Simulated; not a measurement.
# ZrOs: properties at the relaxed cell

Aim: for ZrOs, see whether it has a gap, which orbitals make up the states near it and how charge is shared, compare with the cell as listed and fit an equation of state.

Method: DFT PBE, scalar-relativistic, plane waves, PAW.

1 further run of the same task is left out (set aside as unsound or not needed).

## 1. The structure to begin with

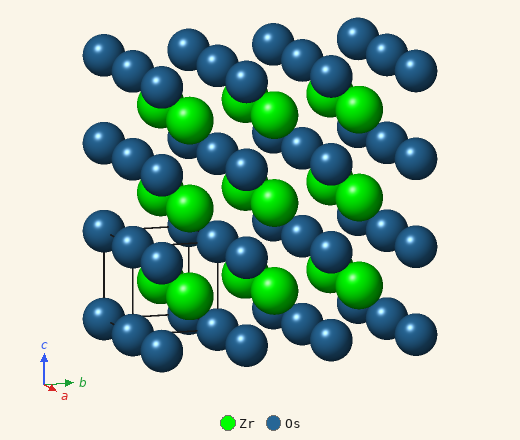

Start, viewed slightly off an axis; zirconium green, osmium blue. 2×3×3 cells are drawn. Atoms on the faces are drawn again on the opposite ones.

Coordinates:

```xyz
2
Lattice="3.2822 0.0000 0.0000 0.0000 3.2822 0.0000 0.0000 0.0000 3.2822" Properties=species:S:1:pos:R:3 pbc="T T T"
Zr    1.6411    1.6411    1.6411
Os    0.0000    0.0000    0.0000
```

It is the result of an earlier relaxation at this level (volume 17.68 Å³/atom; gap on the mesh: none (metal)).

## 2. Electronic structure at the relaxed geometry

The input, input.yaml:

```yaml
crystal:
  lattice:
    - [3.2822303333, 0.0, 0.0]
    - [0.0, 3.2822303333, 0.0]
    - [0.0, 0.0, 3.2822303333]
  atoms:
    - { symbol: Zr, position: [0.5, 0.5, 0.5] }
    - { symbol: Os, position: [0.0, 0.0, 0.0] }
basis:
  ecutwfc: 420
kpoints:
  mp_grid: { grid: [14, 14, 14] }
  band_path:
    path:
      - [[0.0, 0.0, 0.0], [0.0, 0.5, 0.0], [0.5, 0.5, 0.0], [0.0, 0.0, 0.0], [0.5, 0.5, 0.5], [0.0, 0.5, 0.0]]
      - [[0.5, 0.5, 0.5], [0.5, 0.5, 0.0]]
    npoints: 14
hamiltonian:
  xc: pbe
scf:
  occupations: { method: gaussian, width: 0.1 }
  n_extra_bands: 6
output:
  forces: true
  stress: true
  eigenvalues: true
  populations: true
  dos: { projected: true, de: 0.02, nscf_kmesh: { grid: [21, 21, 21] } }
  bader: true
```

The run is started by

```console
dft run input.yaml --threads 1 --pin off --max-ram 2560MiB --backend cpu --events-out ev --progress --plain --runs-dir out
```

Standard output, cut to the lines that bear on the results:

```text
Warning: RAYON_NUM_THREADS=1 ignored (pool sized by the plan → 1); use --threads N
scf.n_extra_bands = 6 over 14 filled bands (N_el = 28.0): the run solves 20 bands
[...]
Pseudopotentials: kind: paw
Pseudopotential: Zr, paw, valence charge 12, recommended cutoff 420 eV (normal), Zr.paw
Pseudopotential: Os, paw, valence charge 16, recommended cutoff 420 eV (normal), Os.paw
Functional definition: PBE
[...]
Crystal: 2 atoms, lattice volume = 35.360 Å³
Basis set: ecut = 420 eV, 739 PW (Γ), exchange–correlation on 48×48×48 points (8 copies of the dense FFT grid, shifted against one another)
Bands: 20, of which v1, the nominal top of the filled ones, is band 14 counted from 1 (13 counted from 0)
Symmetry: 48 space group operations
Space group: Pm-3m (ITA 221), of the structure as read, at distance tolerance 3.3e-5 Å
k-points: 120 of 2744
[...]
SCF iter   1: F=—  HF=-15569.475065 eV  |F-HF|=—  |Δ(HF+E_count)|=         —  Δρ=3.32e-3  dr2=4.62e-3  ethr=1.77e-3  ⟨swp⟩=4.1  Hψ=9415  notcnv=0
[...]
SCF iter   6: F=-15569.475129 eV  HF=-15569.475129 eV  |F-HF|=4.55e-11  |Δ(HF+E_count)|=   2.95e-9  Δρ=1.04e-6  dr2=1.46e-10  ethr=7.02e-11  ⟨swp⟩=5.0  Hψ=8777  notcnv=0
[...]
NSCF: frozen V_eff on 86 k-points
NSCF: frozen V_eff on 286 k-points
SCF converged after 6 iterations
Free energy (F): -15569.475129 eV
[...]
E sigma→0 (E₀):  -15569.474430 eV
Entropy (-TS):   -0.001398 eV (-0.699 meV/atom)
Fermi energy:    19.465286 eV
[...]
--- Forces (eV/Å), atoms counted from 1 ---
  atom   1  Zr     0.00000000    -0.00000000     0.00000000
  atom   2  Os    -0.00000000     0.00000000     0.00000000
[...]
--- Stress (GPa, compression-positive) ---
       -0.013299       0.000000       0.000000
       -0.000000      -0.013299       0.000000
        0.000000       0.000000      -0.013299
  P = ⅓ Tr σ = -0.0133 GPa (-0.133 kbar)
--- Band table (eV; the first three rows and the last of 120) ---
  k-point 0: bands = ["-66.4102", "-29.3137", "-25.8264", "-25.8264", "-25.8264", "-7.1773", "-7.1773", "-7.1773", "11.5818", "14.4212", "14.4212", "17.9242", "17.9242", "17.9242", "21.5911", "21.5911", "24.5500", "24.5500", "24.5500", "27.3947"]
[...]
--- Löwdin populations: 2 sites ---
  site symbol       q [e]
     0     Zr     11.8792
     1     Os     15.8893
  spilling = 0.008270 (of n_electrons = 28.000000)
--- Bader charges: 2 sites ---
  site symbol  charge [e]  shift [e]
     0     Zr      1.5453     0.0006
     1     Os     -1.5453     0.0006
  estimated error of the sums over rays = 3.9e-4 e
```

Wall time 57 s (1 thread of Intel Xeon at 2.50GHz (Skylake/Cascade Lake), shared host); peak memory 0.41 GiB.

Site by site:

```csv
atom,Löwdin electrons,Bader charge (e),Bader volume (Å³)
Zr1,11.88,+1.55,12.7
Os2,15.89,-1.55,22.6
```

The Löwdin counts miss 0.23 of the 28 electrons, which the atomic orbitals do not span, so they are no charges.

bands.tsv at the labelled points (eV, zero at the Fermi level; the bands nearest the Fermi level):

```tsv
point	band 11	band 12	band 13	band 14	band 15	band 16	band 17	band 18
Γ	-5.04	-1.54	-1.54	-1.54	2.13	2.13	5.08	5.08
X	-3.38	-1.63	-1.63	-1.06	-0.66	0.97	0.97	1.02
M	-3.22	-3.22	0.52	0.59	1.16	1.16	2.77	4.98
Γ	-5.04	-1.54	-1.54	-1.54	2.13	2.13	5.08	5.08
R	-2.85	-2.08	-2.08	-2.08	0.61	0.61	3.83	5.16
X	-3.38	-1.63	-1.63	-1.06	-0.66	0.97	0.97	1.02
R	-2.85	-2.08	-2.08	-2.08	0.61	0.61	3.83	5.16
M	-3.22	-3.22	0.52	0.59	1.16	1.16	2.77	4.98
```

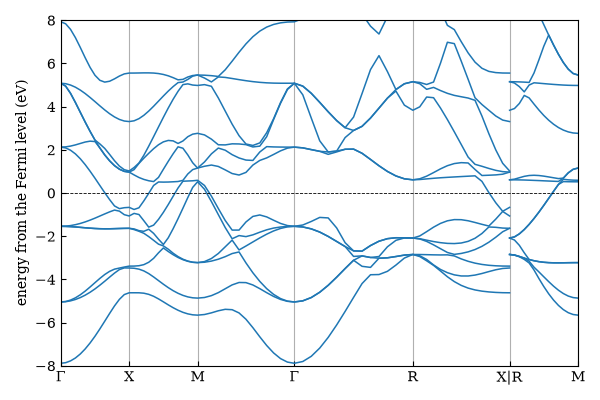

Bands along the path. Deeper bands lie below the window drawn.

Counts of states by energy window (eV from the Fermi level), total and by projection:

| from | to | total | Zr 5s | Zr 4d | Os 6s | Os 5d |
| --- | --- | --- | --- | --- | --- | --- |
| -7 | -6 | 0.20 | 0.10 | 0.01 | 0.08 | 0.00 |
| -6 | -5 | 0.81 | 0.15 | 0.21 | 0.25 | 0.16 |
| -5 | -4 | 1.81 | 0.12 | 0.57 | 0.23 | 0.85 |
| -4 | -3 | 2.57 | 0.14 | 0.69 | 0.04 | 1.65 |
| -3 | -2 | 3.28 | 0.03 | 0.77 | 0.08 | 2.32 |
| -2 | -1 | 2.69 | 0.11 | 0.61 | 0.08 | 1.76 |
| -1 | 0 | 0.58 | 0.05 | 0.19 | 0.02 | 0.24 |
| 0 | 1 | 1.38 | 0.05 | 0.53 | 0.04 | 0.71 |
| 1 | 2 | 2.86 | 0.08 | 1.64 | 0.07 | 0.94 |
| 2 | 3 | 2.12 | 0.02 | 1.41 | 0.08 | 0.50 |
| 3 | 4 | 0.97 | 0.03 | 0.71 | 0.02 | 0.16 |
| 4 | 5 | 1.94 | 0.04 | 1.46 | 0.05 | 0.31 |

The solved bands begin to run out at 5.1 eV, so nothing above is shown.

Below -7 eV lie 16 or so more states.

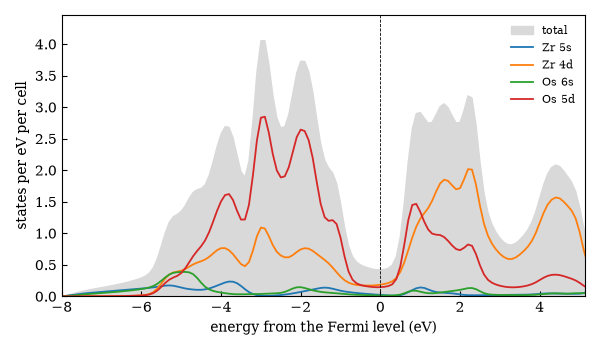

Total and projected density of states, smoothed over about 0.40 eV.

## 3. Back to the database's cell

The input, input.yaml:

```yaml
crystal:
  lattice:
    - [3.263, 0.0, 0.0]
    - [0.0, 3.263, 0.0]
    - [0.0, 0.0, 3.263]
  atoms:
    - { symbol: Zr, position: [0.5, 0.5, 0.5] }
    - { symbol: Os, position: [0.0, 0.0, 0.0] }
basis:
  ecutwfc: 420
kpoints:
  mp_grid: { grid: [14, 14, 14] }
hamiltonian:
  xc: pbe
scf:
  occupations: { method: gaussian, width: 0.1 }
output:
  forces: true
  stress: true
  eigenvalues: true
  populations: true
```

The run is started by

```console
dft run input.yaml --threads 1 --pin off --max-ram 2560MiB --backend cpu --events-out ev --progress --plain --runs-dir out
```

Standard output, cut to the lines that bear on the results:

```text
Warning: RAYON_NUM_THREADS=1 ignored (pool sized by the plan → 1); use --threads N
[...]
[... 4 set-up lines as earlier in the session ...]
[...]
Crystal: 2 atoms, lattice volume = 34.742 Å³
Basis set: ecut = 420 eV, 691 PW (Γ), exchange–correlation on 48×48×48 points (8 copies of the dense FFT grid, shifted against one another)
Bands: 18, of which v1, the nominal top of the filled ones, is band 14 counted from 1 (13 counted from 0)
[... 2 set-up lines as earlier in the session ...]
k-points: 120 of 2744
[...]
SCF iter   1: F=—  HF=-15569.467774 eV  |F-HF|=—  |Δ(HF+E_count)|=         —  Δρ=3.35e-3  dr2=4.56e-3  ethr=1.77e-3  ⟨swp⟩=4.0  Hψ=8677  notcnv=0
[...]
SCF converged after 6 iterations
Free energy (F): -15569.467880 eV
[...]
E sigma→0 (E₀):  -15569.467208 eV
Entropy (-TS):   -0.001344 eV (-0.672 meV/atom)
Fermi energy:    19.851092 eV
[...]
--- Forces (eV/Å), atoms counted from 1 ---
  atom   1  Zr     0.00000000    -0.00000000    -0.00000000
  atom   2  Os    -0.00000000    -0.00000000    -0.00000000
[...]
--- Stress (GPa, compression-positive) ---
        3.833858       0.000000       0.000000
        0.000000       3.833858       0.000000
        0.000000       0.000000       3.833858
  P = ⅓ Tr σ = 3.8339 GPa (38.339 kbar)
--- Band table (eV; the first three rows and the last of 120) ---
  k-point 0: bands = ["-66.0184", "-28.8679", "-25.4399", "-25.4399", "-25.4399", "-6.7297", "-6.7297", "-6.7297", "11.9101", "14.6967", "14.6967", "18.2910", "18.2910", "18.2910", "22.0291", "22.0291", "25.0633", "25.0633"]
[...]
--- Löwdin populations: 2 sites ---
  site symbol       q [e]
     0     Zr     11.8914
     1     Os     15.8817
  spilling = 0.008105 (of n_electrons = 28.000000)
```

Wall time 12 s (1 thread of Intel Xeon at 2.50GHz (Skylake/Cascade Lake), shared host); peak memory 0.38 GiB.

Per atom:

```csv
atom,Löwdin electrons
Zr1,11.89
Os2,15.88
```

The Löwdin counts miss 0.23 of the 28 electrons, which the atomic orbitals do not span, so they are no charges.

## 4. The cell scaled to 0.97 of its volume

input.yaml, as its differences from that of step 3:

```diff
@@ -2,5 +2,5 @@
   lattice:
-    - [3.263, 0.0, 0.0]
-    - [0.0, 3.263, 0.0]
-    - [0.0, 0.0, 3.263]
+    - [3.2490742247, 0.0, 0.0]
+    - [0.0, 3.2490742247, 0.0]
+    - [0.0, 0.0, 3.2490742247]
   atoms:
@@ -20,2 +20 @@
   eigenvalues: true
-  populations: true
```

The run is started by

```console
dft run input.yaml --threads 1 --pin off --max-ram 2560MiB --backend cpu --events-out ev --progress --plain --runs-dir out
```

Standard output, cut to the lines that bear on the results:

```text
Warning: RAYON_NUM_THREADS=1 ignored (pool sized by the plan → 1); use --threads N
[...]
[... 4 set-up lines as earlier in the session ...]
[...]
Crystal: 2 atoms, lattice volume = 34.299 Å³
Basis set: ecut = 420 eV, 691 PW (Γ), exchange–correlation on 48×48×48 points (8 copies of the dense FFT grid, shifted against one another)
Bands: 18, of which v1, the nominal top of the filled ones, is band 14 counted from 1 (13 counted from 0)
[... 1 set-up line as earlier in the session ...]
Space group: Pm-3m (ITA 221), of the structure as read, at distance tolerance 3.2e-5 Å
k-points: 120 of 2744
[...]
SCF iter   1: F=—  HF=-15569.453059 eV  |F-HF|=—  |Δ(HF+E_count)|=         —  Δρ=3.32e-3  dr2=4.35e-3  ethr=1.77e-3  ⟨swp⟩=4.1  Hψ=8690  notcnv=0
[...]
SCF iter   6: F=-15569.453198 eV  HF=-15569.453198 eV  |F-HF|=0.00e0  |Δ(HF+E_count)|=   4.41e-9  Δρ=5.97e-7  dr2=6.90e-11  ethr=1.68e-11  ⟨swp⟩=2.1  Hψ=6687  notcnv=0
[...]
SCF converged after 6 iterations
Free energy (F): -15569.453198 eV
[...]
E sigma→0 (E₀):  -15569.452485 eV
Entropy (-TS):   -0.001426 eV (-0.713 meV/atom)
Fermi energy:    20.135087 eV
[...]
--- Forces (eV/Å), atoms counted from 1 ---
  atom   1  Zr    -0.00000000    -0.00000000    -0.00000000
  atom   2  Os    -0.00000000     0.00000000     0.00000000
[...]
--- Stress (GPa, compression-positive) ---
        6.821165       0.000000       0.000000
       -0.000000       6.821165       0.000000
        0.000000       0.000000       6.821165
  P = ⅓ Tr σ = 6.8212 GPa (68.212 kbar)
--- Band table (eV; the first three rows and the last of 120) ---
  k-point 0: bands = ["-65.7295", "-28.5403", "-25.1552", "-25.1552", "-25.1552", "-6.4004", "-6.4004", "-6.4004", "12.1538", "14.8994", "14.8994", "18.5613", "18.5613", "18.5613", "22.3519", "22.3519", "25.4417", "25.4417"]
[...]
```

Run time: 9.4 s. Hardware: 1 thread of Intel Xeon at 2.50GHz (Skylake/Cascade Lake), shared host; peak memory 0.38 GiB.

## 5. Point at V/V0 = 1.03

input.yaml, as its differences from that of step 4:

```diff
@@ -2,5 +2,5 @@
   lattice:
-    - [3.2490742247, 0.0, 0.0]
-    - [0.0, 3.2490742247, 0.0]
-    - [0.0, 0.0, 3.2490742247]
+    - [3.314729777, 0.0, 0.0]
+    - [0.0, 3.314729777, 0.0]
+    - [0.0, 0.0, 3.314729777]
   atoms:
```

The run is started by

```console
dft run input.yaml --threads 1 --pin off --max-ram 2560MiB --backend cpu --events-out ev --progress --plain --runs-dir out
```

Standard output, cut to the lines that bear on the results:

```text
Warning: RAYON_NUM_THREADS=1 ignored (pool sized by the plan → 1); use --threads N
[...]
[... 4 set-up lines as earlier in the session ...]
[...]
Crystal: 2 atoms, lattice volume = 36.420 Å³
Basis set: ecut = 420 eV, 739 PW (Γ), exchange–correlation on 48×48×48 points (8 copies of the dense FFT grid, shifted against one another)
Bands: 18, of which v1, the nominal top of the filled ones, is band 14 counted from 1 (13 counted from 0)
[... 2 set-up lines as earlier in the session ...]
k-points: 120 of 2744
[...]
SCF iter   1: F=—  HF=-15569.455151 eV  |F-HF|=—  |Δ(HF+E_count)|=         —  Δρ=3.16e-3  dr2=4.28e-3  ethr=1.77e-3  ⟨swp⟩=4.0  Hψ=8668  notcnv=0
[...]
SCF iter   6: F=-15569.455299 eV  HF=-15569.455299 eV  |F-HF|=3.15e-10  |Δ(HF+E_count)|=   4.17e-9  Δρ=1.04e-6  dr2=4.84e-10  ethr=2.10e-11  ⟨swp⟩=1.9  Hψ=6649  notcnv=0
[...]
SCF converged after 6 iterations
Free energy (F): -15569.455299 eV
[...]
E sigma→0 (E₀):  -15569.454485 eV
Entropy (-TS):   -0.001629 eV (-0.814 meV/atom)
Fermi energy:    18.821427 eV
[...]
--- Forces (eV/Å), atoms counted from 1 ---
  atom   1  Zr     0.00000000    -0.00000000    -0.00000000
  atom   2  Os    -0.00000000    -0.00000000    -0.00000000
[...]
--- Stress (GPa, compression-positive) ---
       -5.818715       0.000000       0.000000
        0.000000      -5.818715       0.000000
        0.000000      -0.000000      -5.818715
  P = ⅓ Tr σ = -5.8187 GPa (-58.187 kbar)
--- Band table (eV; the first three rows and the last of 120) ---
  k-point 0: bands = ["-67.0540", "-30.0508", "-26.4615", "-26.4615", "-26.4615", "-7.9163", "-7.9163", "-7.9163", "11.0479", "13.9670", "13.9670", "17.3211", "17.3211", "17.3211", "20.8700", "20.8700", "23.7062", "23.7062"]
[...]
```

Wall time 8.9 s (1 thread of Intel Xeon at 2.50GHz (Skylake/Cascade Lake), shared host); peak memory 0.39 GiB.

(Continued in part 2 of 2.)
